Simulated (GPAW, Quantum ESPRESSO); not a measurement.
# X-ray absorption near the S K edge of Na₂S by two programs

Na₂S (space group Fm3̄m, No. 225), a = 6.547 Å. The S K edge was computed twice with LDA with a full core hole: with PAW and sums over empty bands in GPAW, and with a continued fraction in Quantum ESPRESSO's XSpectra. Each curve is scaled to a mean of 1 over the first 20 eV and counts energy from its own lowest empty level.

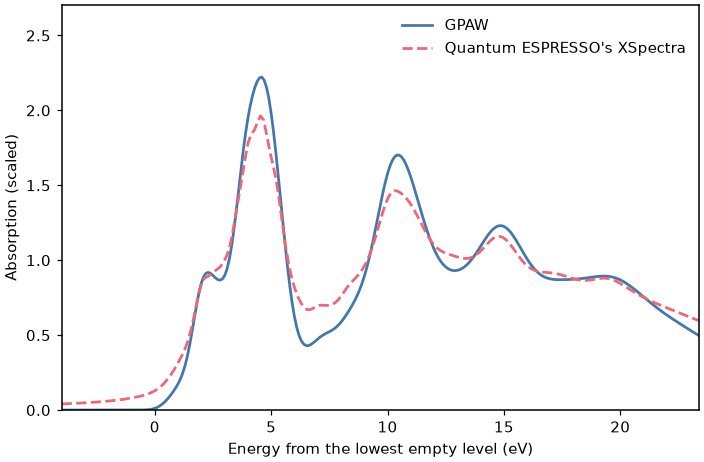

The main maxima stand at 4.6 eV, 10.5 eV and 14.9 eV in GPAW and at 4.6 eV, 10.3 eV and 14.8 eV in Quantum ESPRESSO's XSpectra. Over the window the curves differ by 5 % of the greatest height (root mean square). The broadenings aren't the same: a Gaussian of 0.9 eV full width that widens to 3.5 eV at 25 eV in GPAW, a Lorentzian of 0.4 eV half width that widens to 1.75 eV at 25 eV in Quantum ESPRESSO's XSpectra. The cell is small for a core hole: its images are 6.5 Å away. At the upper end the intensity may be too low, as the partial waves used there are incomplete.

Wall times of the underlying runs (LDA, Na2S), all on 4 MPI ranks of Arm Neoverse V1, shared host:

| program | run | atoms | k-mesh | cutoff | spectrum's k-mesh | empty bands | core hole | wall time |
| --- | --- | --- | --- | --- | --- | --- | --- | --- |
| Quantum ESPRESSO's pw.x | SCF | 3 | 7×7×7 | 62 Ry | – | – | – | 6.2 s |
| Quantum ESPRESSO's pw.x | SCF | 12 | 3×3×3 | 62 Ry | – | – | FCH | 19 s |
| Quantum ESPRESSO's xspectra.x | absorption spectrum | 12 | 4×4×4 | 62 Ry | – | – | FCH | 3.7 min |
| GPAW | core-level spectrum | 12 | 3×3×3 | 500 eV | 4×4×4 | 169 | FCH | – |

Each time is that of one step. Some steps read the files of earlier runs, which need not all be listed here.

[This study's Quantum ESPRESSO runs used version 7.5.]
